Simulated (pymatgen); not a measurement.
# MnCrF₅ seen with X-rays and with neutrons

MnCrF₅ in the monoclinic space group C2/c, with a = 8.856 Å, b = 6.291 Å, c = 7.381 Å and β = 115.5°. Both patterns were computed from this one structure by kinematic theory, for Cu Kα₁ radiation (1.5406 Å) and neutrons of 1.5402 Å (nuclear scattering alone). The axis Q = 4π sin θ/λ doesn’t depend on the wavelength, so lines of the same planes stand at the same place.

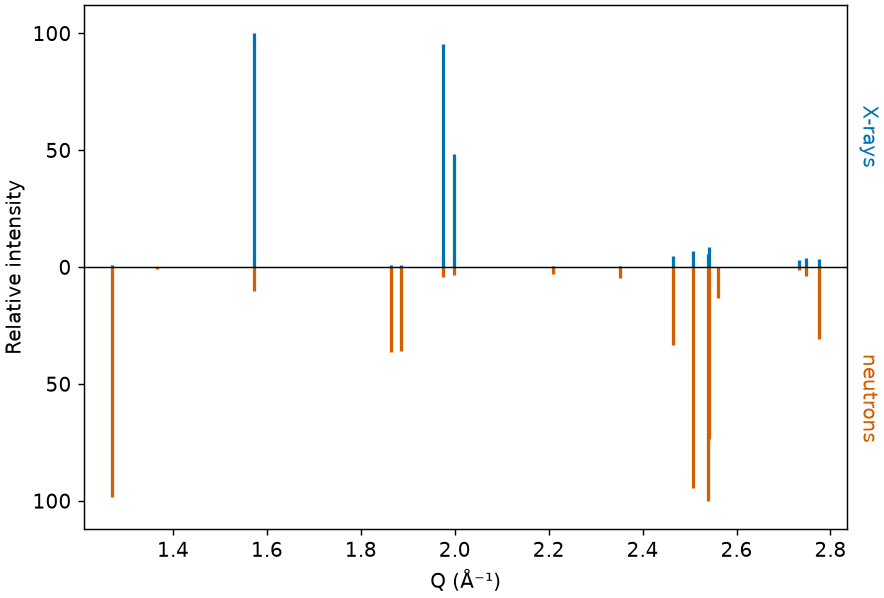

In the range that both cover, (200) (d = 3.998 Å) is the strongest line with X-rays and (112) (d = 2.475 Å) with neutrons. (110) goes from 1 % with X-rays to 98 % with neutrons. (112̄) goes from 95 % with X-rays to 4 % with neutrons. X-rays scatter from electrons, so Mn with 25 of them outweighs F with 9, and the atoms' scattering falls off towards high Q. Neutrons scatter from nuclei, without such a fall-off, and with scattering lengths that have nothing to do with the number of electrons: −3.7 fm for Mn, 3.6 fm for Cr and 5.7 fm for F. The negative sign of Mn means a phase opposite to that of the other nuclei. The X-ray pattern was computed with B factors of 0.3 to 0.4 Å², the neutron pattern with the atoms at rest. Both patterns are scaled to their strongest line in the range shown; lines under about 0.5 % are missing.

What the underlying runs cost (pymatgen, MnCrF5), all on 1 thread of Intel Xeon 6975P-C (Granite Rapids), shared host:

| run | wall time |
| --- | --- |
| X-ray powder pattern | 0.91 s |
| neutron powder pattern | 0.94 s |
